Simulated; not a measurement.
**19F NMR of paramagnetic Sr2FeO3F**

Aim: the shifts that the unpaired electrons of Fe give to the NMR lines of 19F, 17O and 87Sr in Sr2FeO3F at 298 K.

Method: DFT, PBEsol+U, plane-wave PAW, default files (PAW set soft_2), collinear spin, scalar-relativistic.

## Step 1: The structure

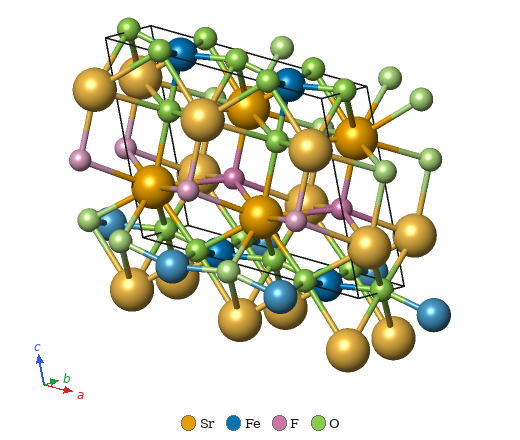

The starting structure, seen from a free direction (strontium orange, iron blue, fluorine pink, oxygen green). Some periodic images of atoms are drawn too.

The cell is a computed entry of the Materials Project; it need not be the form that is stable at ambient conditions. The run's cell holds 14 atoms, a multiple of the primitive cell, so that one ion can be reversed against another. The atoms were relaxed beforehand at this level of theory at fixed cell, with all moments parallel.

## Step 2: Saturated spin state

With all Fe moments parallel, the spin density at each nucleus is that of the fully magnetised paramagnet. A Hubbard U holds the open shell closer to the ion than the plain functional does, which changes how much spin reaches the ligands.

The input, input.yaml:

```yaml
crystal:
  lattice:
    - [0.0, -7.859665, 0.0]
    - [3.9298325, 0.0, 0.0]
    - [-1.96491625, 1.96491625, 6.516303]
  atoms:
    - { symbol: Sr, position: [0.4318922643, 0.8637845426, 0.7275690853] }
    - { symbol: Sr, position: [0.9318922643, 0.8637845426, 0.7275690853] }
    - { symbol: Sr, position: [0.0665635438, 0.1331270697, 0.2662541393] }
    - { symbol: Sr, position: [0.5665635438, 0.1331270697, 0.2662541393] }
    - { symbol: Fe, position: [0.2399965227, 0.479993057, 0.9599861139], spin: 5.0 }
    - { symbol: Fe, position: [0.7399965227, 0.479993057, 0.9599861139], spin: 5.0 }
    - { symbol: F, position: [0.3394475313, 0.6788950528, 0.3577901056] }
    - { symbol: F, position: [0.8394475313, 0.6788950528, 0.3577901056] }
    - { symbol: O, position: [0.0029862946, 0.5059725987, 0.0119451973] }
    - { symbol: O, position: [0.5029862946, 0.5059725987, 0.0119451973] }
    - { symbol: O, position: [0.2529863018, 0.0059725993, 0.0119451986] }
    - { symbol: O, position: [0.7529863018, 0.0059725993, 0.0119451986] }
    - { symbol: O, position: [0.1660602916, 0.33212058, 0.66424116] }
    - { symbol: O, position: [0.6660602916, 0.33212058, 0.66424116] }
magnetization:
  spin_polarized: true
kpoints:
  mp_grid: { grid: [3, 6, 6] }
scf:
  lower_state_search: "off"
  occupations: { method: fermi_dirac, width: 0.02 }
hamiltonian:
  xc: pbesol
  hubbard: [{ species: Fe, l: d, u_eff: 5.3 }]
output:
  efg:
    contact_densities: true
    quadrupole_moments_barn: { Sr: 0.305, O: -0.02558 }
  forces: false
  write_density: true
  write_potential: true
  elf: true
  volumetric_format: npy
```

Launch:

```bash
> dft run input.yaml --threads 4 --pin off --max-ram 8192MiB --backend cpu --events-out ev --progress --plain --runs-dir out
```

Numbers of over 12 decimals in the logs are rounded to 6 here.

Log:

```text
[a pick of lines, long numbers rounded; other set-up, energy and force rows are left out]
Functional definition: PBEsol
Crystal: 14 atoms, lattice volume = 201.270 Å³
Basis set: ecut = 420 eV, 3909 PW (Γ)
Symmetry: 4 space group operations
Magnetic group: BNS 107.227 (UNI 887), of the structure as read, at distance tolerance 5.9e-5 Å
k-points: 34 of 108 (time reversal used)
Functional: x = pbesol(κ = 0.804, μ = 0.123457), c = pbesol(β = 0.046)
SCF iter   1: F=—  HF=-27863.115587 eV  |F-HF|=—  |Δ(HF+E_count)|=         —  Δρ=2.80e-1 (↑1.72e-1 ↓2.80e-1)  dr2=4.73e2  dr2_m=2.45e1  M=3.503 μB ∫|m|=4.409 μB  β_m=0.30  ethr=3.10e-3  ⟨swp⟩=9.7  Hψ=27880  notcnv=0  defer=16
preconditioner: auto → Kerker (q_TF=auto, 2.510 Å⁻¹)  [metal: Δε(μ)=0.007 eV  Ē_g=13.741 eV  σ=0.020 eV  W_gap=0.08  n_scr=62 (ndim 8)  ℏωp=25.9 eV  f_vac=0.000  D(μ)=13.70/eV (n_scr^D=134)]
SCF iter   2: F=—  HF=-27850.557277 eV  |F-HF|=—  |Δ(HF+E_count)|=    1.26e1  Δρ=9.14e-2 (↑6.32e-2 ↓9.14e-2)  dr2=3.30e1  dr2_m=1.13e0  M=10.000 μB ∫|m|=10.001 μB  β_m=1.00  ethr=3.10e-3  ⟨swp⟩=5.1  Hψ=17578  notcnv=0  defer=694
SCF iter   3: F=—  HF=-27845.301560 eV  |F-HF|=—  |Δ(HF+E_count)|=    5.26e0  Δρ=4.63e-2 (↑3.73e-2 ↓4.63e-2)  dr2=1.35e1  dr2_m=7.42e-2  M=10.000 μB ∫|m|=10.009 μB  β_m=1.00  ethr=3.10e-3  ⟨swp⟩=3.4  Hψ=11861  notcnv=0  defer=622
SCF iter   4: F=—  HF=-27843.880198 eV  |F-HF|=—  |Δ(HF+E_count)|=    1.42e0  Δρ=4.13e-2 (↑2.34e-2 ↓4.13e-2)  dr2=6.52e0  dr2_m=3.82e-1  M=9.685 μB ∫|m|=9.689 μB  β_m=0.30  ethr=3.10e-3  ⟨swp⟩=3.6  Hψ=12905  notcnv=0  defer=740
SCF iter   5: F=—  HF=-27843.089578 eV  |F-HF|=—  |Δ(HF+E_count)|=   7.91e-1  Δρ=1.74e-2 (↑1.29e-2 ↓1.74e-2)  dr2=2.90e0  dr2_m=3.45e-2  M=10.000 μB ∫|m|=10.022 μB  β_m=1.00  ethr=3.10e-3  ⟨swp⟩=3.4  Hψ=11475  notcnv=0  defer=709
SCF iter   6: F=—  HF=-27842.612360 eV  |F-HF|=—  |Δ(HF+E_count)|=   4.77e-1  Δρ=1.09e-2 (↑1.09e-2 ↓7.53e-3)  dr2=9.57e-1  dr2_m=1.25e-2  M=10.000 μB ∫|m|=10.020 μB  β_m=0.30  ethr=2.37e-3  ⟨swp⟩=3.0  Hψ=8422  notcnv=0  defer=700
SCF iter   7: F=—  HF=-27842.638684 eV  |F-HF|=—  |Δ(HF+E_count)|=   2.63e-2  Δρ=1.57e-2 (↑4.46e-3 ↓1.57e-2)  dr2=7.77e-1  dr2_m=9.27e-2  M=9.916 μB ∫|m|=9.935 μB  β_m=0.30  ethr=7.84e-4  ⟨swp⟩=3.2  Hψ=8920  notcnv=0  defer=718
SCF iter   8: F=—  HF=-27842.742841 eV  |F-HF|=—  |Δ(HF+E_count)|=   1.04e-1  Δρ=1.55e-2 (↑4.65e-3 ↓1.55e-2)  dr2=8.67e-1  dr2_m=6.59e-2  M=9.901 μB ∫|m|=9.923 μB  β_m=0.30  ethr=6.37e-4  ⟨swp⟩=2.0  Hψ=6234  notcnv=0  defer=745
SCF iter   9: F=—  HF=-27842.649704 eV  |F-HF|=—  |Δ(HF+E_count)|=   9.31e-2  Δρ=3.23e-3 (↑3.23e-3 ↓2.54e-3)  dr2=8.06e-2  dr2_m=5.14e-3  M=10.000 μB ∫|m|=10.029 μB  β_m=1.00  ethr=6.37e-4  ⟨swp⟩=2.6  Hψ=7492  notcnv=0  defer=745
SCF iter  10: F=—  HF=-27842.662920 eV  |F-HF|=—  |Δ(HF+E_count)|=   1.32e-2  Δρ=2.58e-3 (↑1.73e-3 ↓2.58e-3)  dr2=4.78e-2  dr2_m=7.72e-4  M=10.000 μB ∫|m|=10.033 μB  β_m=0.30  ethr=6.61e-5  ⟨swp⟩=3.1  Hψ=8445  notcnv=0  defer=742
[...]
SCF iter  13: F=—  HF=-27842.676798 eV  |F-HF|=—  |Δ(HF+E_count)|=   4.64e-3  Δρ=3.52e-4 (↑2.64e-4 ↓3.52e-4)  dr2=4.72e-4  dr2_m=3.79e-5  M=10.000 μB ∫|m|=10.037 μB  β_m=0.30  ethr=2.08e-6  ⟨swp⟩=2.0  Hψ=8478  notcnv=0  defer=724
SCF iter  14: F=—  HF=-27842.679817 eV  |F-HF|=—  |Δ(HF+E_count)|=   3.02e-3  Δρ=3.10e-4 (↑2.12e-4 ↓3.10e-4)  dr2=3.33e-4  dr2_m=2.44e-5  M=10.000 μB ∫|m|=10.037 μB  β_m=0.65  ethr=3.87e-7  ⟨swp⟩=2.0  Hψ=5717  notcnv=0  defer=724
SCF iter  15: F=—  HF=-27842.683675 eV  |F-HF|=—  |Δ(HF+E_count)|=   3.86e-3  Δρ=1.80e-4 (↑6.93e-5 ↓1.80e-4)  dr2=1.07e-4  dr2_m=1.43e-5  M=10.000 μB ∫|m|=10.038 μB  β_m=0.70  ethr=2.73e-7  ⟨swp⟩=2.0  Hψ=9202  notcnv=0  defer=724
SCF iter  16: F=—  HF=-27842.683706 eV  |F-HF|=—  |Δ(HF+E_count)|=   3.08e-5  Δρ=1.21e-4 (↑5.80e-5 ↓1.21e-4)  dr2=5.68e-5  dr2_m=4.28e-6  M=10.000 μB ∫|m|=10.038 μB  β_m=0.80  ethr=8.78e-8  ⟨swp⟩=2.0  Hψ=9051  notcnv=0  defer=724
SCF iter  17: F=—  HF=-27842.684154 eV  |F-HF|=—  |Δ(HF+E_count)|=   4.48e-4  Δρ=6.17e-5 (↑5.13e-5 ↓6.17e-5)  dr2=3.40e-5  dr2_m=2.58e-7  M=10.000 μB ∫|m|=10.038 μB  β_m=0.73  ethr=4.66e-8  ⟨swp⟩=2.0  Hψ=8885  notcnv=0  defer=724
SCF iter  18: F=—  HF=-27842.684150 eV  |F-HF|=—  |Δ(HF+E_count)|=   3.73e-6  Δρ=2.91e-5 (↑1.76e-5 ↓2.91e-5)  dr2=9.03e-6  dr2_m=4.20e-7  M=10.000 μB ∫|m|=10.038 μB  β_m=0.87  ethr=2.79e-8  ⟨swp⟩=2.0  Hψ=6284  notcnv=0  defer=724
SCF iter  19: F=—  HF=-27842.684149 eV  |F-HF|=—  |Δ(HF+E_count)|=   1.06e-6  Δρ=1.49e-5 (↑1.49e-5 ↓1.46e-5)  dr2=4.04e-6  dr2_m=9.65e-9  M=10.000 μB ∫|m|=10.038 μB  β_m=0.83  ethr=7.40e-9  ⟨swp⟩=2.0  Hψ=7429  notcnv=0  defer=724
SCF iter  20: F=—  HF=-27842.684149 eV  |F-HF|=—  |Δ(HF+E_count)|=   6.42e-7  Δρ=9.17e-6 (↑7.20e-6 ↓9.17e-6)  dr2=8.87e-7  dr2_m=2.07e-8  M=10.000 μB ∫|m|=10.038 μB  β_m=0.86  ethr=3.31e-9  ⟨swp⟩=2.0  Hψ=6008  notcnv=0  defer=724
SCF iter  21: F=—  HF=-27842.684149 eV  |F-HF|=—  |Δ(HF+E_count)|=   2.03e-7  Δρ=5.55e-6 (↑2.04e-6 ↓5.55e-6)  dr2=1.65e-7  dr2_m=1.15e-8  M=10.000 μB ∫|m|=10.038 μB  β_m=0.93  ethr=7.27e-10  ⟨swp⟩=2.1  Hψ=7389  notcnv=0  defer=724
SCF iter  22: F=-27842.684148 eV  HF=-27842.684149 eV  |F-HF|=1.73e-8  |Δ(HF+E_count)|=   2.46e-8  Δρ=1.92e-6 (↑1.75e-6 ↓1.92e-6)  dr2=2.21e-8  dr2_m=2.06e-10  M=10.000 μB ∫|m|=10.038 μB  ethr=8.20e-11  ⟨swp⟩=14.1  Hψ=23246  notcnv=0
SCF 1 converged in 22 iterations: F = -27842.684148 eV  dr2 = 2.21e-8
SCF converged after 22 iterations
Magnetization: 10.0000 μB (66.0000 up, 56.0000 down)
Absolute magnetization: 10.0377 μB (∫|ρ↑−ρ↓|, with the PAW one-centre terms)
Per-site moments (μB) at R_I (Å): [(-0.0018385, 0.993957), (-0.0018385, 0.993957), (0.00658348, 1.060298), (0.00658348, 1.060298), (3.841437, 0.794955), (3.841437, 0.794955), (0.015829, 0.993957), (0.015829, 0.993957), (0.204541, 0.822473), (0.204541, 0.822473), (0.204541, 0.822473), (0.204541, 0.822473), (0.189905, 0.794955), (0.189905, 0.794955)]
Free energy (F): -27842.684148 eV
Fermi energy:    10.031940 eV
--- PAW observables at the nuclei: V_zz in 10²¹ V/m², potentials from the cell's mean, atoms counted from 1 ---
  atom   1  Sr V_zz =    -3.684910   η = 0.0000   by run symmetry: allowed   C_q = -27.1757 MHz
            electrostatic potential = -5510.792578 V   contact ρ = 400380.519466 e/Å³   contact ρ_s (e/Å³): all electrons -0.114814, valence -0.113915
  atom   2  Sr V_zz =    -3.684910   η = 0.0000   by run symmetry: allowed   C_q = -27.1757 MHz
            electrostatic potential = -5510.792578 V   contact ρ = 400380.519466 e/Å³   contact ρ_s (e/Å³): all electrons -0.114814, valence -0.113915
  atom   3  Sr V_zz =    -6.312919   η = 0.0000   by run symmetry: allowed   C_q = -46.5569 MHz
            electrostatic potential = -5510.711988 V   contact ρ = 400380.147186 e/Å³   contact ρ_s (e/Å³): all electrons +0.395183, valence +0.393996
  atom   4  Sr V_zz =    -6.312919   η = 0.0000   by run symmetry: allowed   C_q = -46.5569 MHz
            electrostatic potential = -5510.711988 V   contact ρ = 400380.147186 e/Å³   contact ρ_s (e/Å³): all electrons +0.395183, valence +0.393996
  atom   5  Fe V_zz =    +3.782618   η = 0.0000   by run symmetry: allowed
            electrostatic potential = -3201.971571 V   contact ρ = 100346.799416 e/Å³   contact ρ_s (e/Å³): all electrons -3.214955, valence +7.299158
  atom   6  Fe V_zz =    +3.782618   η = 0.0000   by run symmetry: allowed
            electrostatic potential = -3201.971571 V   contact ρ = 100346.799416 e/Å³   contact ρ_s (e/Å³): all electrons -3.214955, valence +7.299158
  atom   7  F  V_zz =    -0.644712   η = 0.0000   by run symmetry: allowed
            electrostatic potential = -740.154005 V   contact ρ = 3109.637127 e/Å³   contact ρ_s (e/Å³): all electrons +0.156215, valence +0.193439
  atom   8  F  V_zz =    -0.644712   η = 0.0000   by run symmetry: allowed
            electrostatic potential = -740.154005 V   contact ρ = 3109.637127 e/Å³   contact ρ_s (e/Å³): all electrons +0.156215, valence +0.193439
  atom   9  O  V_zz =    +3.960142   η = 0.7178   by run symmetry: allowed   C_q = -2.4494 MHz
            electrostatic potential = -624.713634 V   contact ρ = 2143.144766 e/Å³   contact ρ_s (e/Å³): all electrons +1.174342, valence +1.512082
  atom  10  O  V_zz =    +3.960142   η = 0.7178   by run symmetry: allowed   C_q = -2.4494 MHz
            electrostatic potential = -624.713634 V   contact ρ = 2143.144766 e/Å³   contact ρ_s (e/Å³): all electrons +1.174342, valence +1.512082
  atom  11  O  V_zz =    +3.960141   η = 0.7178   by run symmetry: allowed   C_q = -2.4494 MHz
            electrostatic potential = -624.713617 V   contact ρ = 2143.144761 e/Å³   contact ρ_s (e/Å³): all electrons +1.174341, valence +1.512082
  atom  12  O  V_zz =    +3.960141   η = 0.7178   by run symmetry: allowed   C_q = -2.4494 MHz
            electrostatic potential = -624.713617 V   contact ρ = 2143.144761 e/Å³   contact ρ_s (e/Å³): all electrons +1.174341, valence +1.512082
  atom  13  O  V_zz =    +2.036769   η = 0.0000   by run symmetry: allowed   C_q = -1.2598 MHz
            electrostatic potential = -624.654364 V   contact ρ = 2144.073578 e/Å³   contact ρ_s (e/Å³): all electrons +0.508815, valence +0.848692
  atom  14  O  V_zz =    +2.036769   η = 0.0000   by run symmetry: allowed   C_q = -1.2598 MHz
            electrostatic potential = -624.654364 V   contact ρ = 2144.073578 e/Å³   contact ρ_s (e/Å³): all electrons +0.508815, valence +0.848692
--- Band table (eV; the first three rows and the last of 68) ---
  k-point 0 ↑: bands = ["-82.3181", "-82.3180", "-48.4478", "-48.4478", "-48.3952", "-48.3940", "-48.3940", "-48.3939", "-24.5885", "-24.5571", "-24.5109", "-24.5037", "-13.8879", "-13.8599", "-9.4543", "-9.0761", "-8.5957", "-8.1613", "-8.1444", "-7.9625", "-6.6065", "-6.6065", "-6.5814", "-6.5533", "-6.5431", "-6.5431", "-6.4800", "-6.4310", "-6.3967", "-6.2321", "-5.9844", "-5.9063", "0.6068", "1.1079", "1.1732",  [...]
  k-point 1 ↑: bands = ["-82.3181", "-82.3180", "-48.4478", "-48.4478", "-48.3952", "-48.3940", "-48.3940", "-48.3939", "-24.5853", "-24.5572", "-24.5141", "-24.5037", "-13.8880", "-13.8603", "-9.4512", "-9.0743", "-8.6009", "-8.1614", "-8.1402", "-7.9497", "-6.6209", "-6.6209", "-6.5814", "-6.5733", "-6.5282", "-6.5282", "-6.4800", "-6.4087", "-6.4026", "-6.2409", "-5.9947", "-5.9067", "0.6068", "1.1086", "1.1735",  [...]
  k-point 2 ↑: bands = ["-82.3181", "-82.3180", "-48.4478", "-48.4478", "-48.3952", "-48.3940", "-48.3940", "-48.3939", "-24.5779", "-24.5572", "-24.5217", "-24.5037", "-13.8880", "-13.8610", "-9.4447", "-9.0743", "-8.6009", "-8.1614", "-8.1402", "-7.9256", "-6.6406", "-6.6406", "-6.5814", "-6.5733", "-6.5076", "-6.5076", "-6.4800", "-6.4253", "-6.4026", "-6.2409", "-6.0215", "-5.9067", "0.6068", "1.1086", "1.1735",  [...]
  k-point 33 ↓: bands = ["-77.4006", "-77.4006", "-43.6730", "-43.6729", "-43.5738", "-43.5737", "-43.5732", "-43.5722", "-24.5460", "-24.5360", "-24.4972", "-24.4890", "-13.8469", "-13.8272", "-8.6034", "-8.4395", "-8.3244", "-8.2845", "-7.7187", "-7.6331", "-6.7824", "-6.7320", "-6.6938", "-6.6170", "-6.5682", "-6.5151", "-6.3145", "-6.2788", "-6.0917", "-6.0712", "-5.9741", "-5.8392", "3.2108", "3.6656", "4.1212", [...]
Occupation matrices written to <dir>
```

Run time: 77 s. Hardware: 4 threads of Arm Neoverse V1, shared host; peak memory 1.2 GiB; 4.9 min of CPU time.

The cell holds 10.00 μB on 2 Fe, so S = 2.50. The contact field is B = (2μ₀/3) μB ρ_s, 7.769 T for 1 e/Å³, and A_iso = γB/(2πS) sums over all ions. The valence part leaves out the polarisation of the shells that the files keep in the core (H has none; for Li and Na most or all inner electrons count as valence):

| site | atom | atoms in cell | links to Fe | field (T) | valence part (T) | A_iso (MHz) |
| --- | --- | --- | --- | --- | --- | --- |
| F | 7 | 2 | bonded to 1 Fe at 2.59 Å | 1.21 | 1.50 | 19.5 |
| O(1) | 9 | 4 | bonded to 2 Fe at 1.99 Å | 9.12 | 11.7 | -21.1 |
| O(2) | 13 | 2 | bonded to 1 Fe at 1.93 Å | 3.95 | 6.59 | -9.13 |
| Sr(1) | 1 | 2 | 5 Fe through links of 82 to 83° (12) and 180° (1) | -0.892 | -0.885 | 0.660 |
| Sr(2) | 3 | 2 | 5 Fe through links of 78° (4), 96° (8) and 180° (1) | 3.07 | 3.06 | -2.27 |

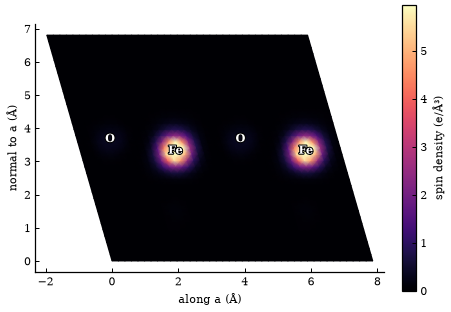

Spin density in the ac plane at fractional y = 0.480, with atoms of Fe and O within 0.2 Å of it. The map starts off the cell's origin, so that atoms lie inside it.

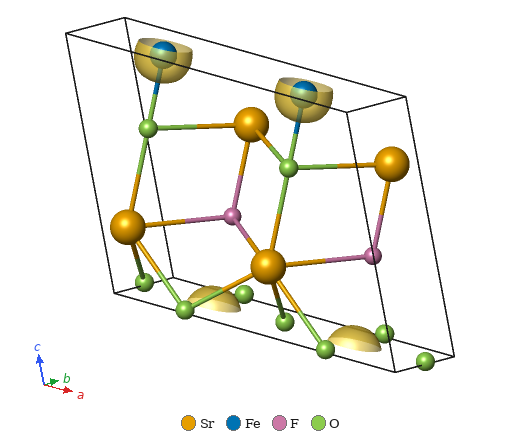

Surface of spin density = 0.5 e/Å³, which holds about 70 % of the integral of its size. Bonds to atoms that aren't drawn are left out.

[end of part 1 of 2]

[Logs are printed without paths, hosts, clocks, repeated set-up lines and the standing remarks that a program may print on its own settings, such as how far it seeks lower states.]

[Hosts, paths, dates, database ids (printed as entryN), source tags and the programs' standing remarks are cut or masked in the printed files.]
